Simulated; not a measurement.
# Which axis? Three views of LiNbF₆

LiNbF₆, trigonal, space group R3̄ (No. 148), a = 5.222 Å and c = 13.603 Å. This is the relaxed structure, by r²SCAN.

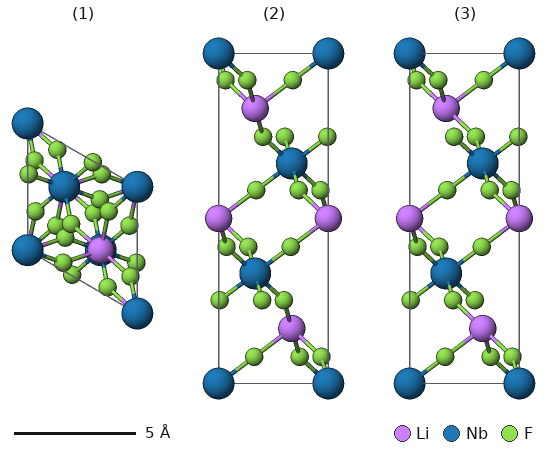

## Exercises

1. Which panel looks down c?

## Answers

1. Panel (1). Down c the outline of a hexagonal cell is a rhombus with angles of 60° and 120°, 5.22 Å on a side. The other two show rectangles of 4.52 by 13.60 Å, since a and b make an angle of 120° and so one of them is seen foreshortened.

Atoms that lie behind one another merge in such a view: the 34 balls drawn show at 28 places down a, 28 places down b and 24 places down c.

Whether LiNbF₆ takes this structure at room conditions isn't tested here.

Measured cost: 2.2 min on 1 thread of Arm Neoverse V1, shared host (cell relaxation, r2SCAN, LiNbF6, 8 atoms, k-mesh 6×6×6, cutoff 500 eV).
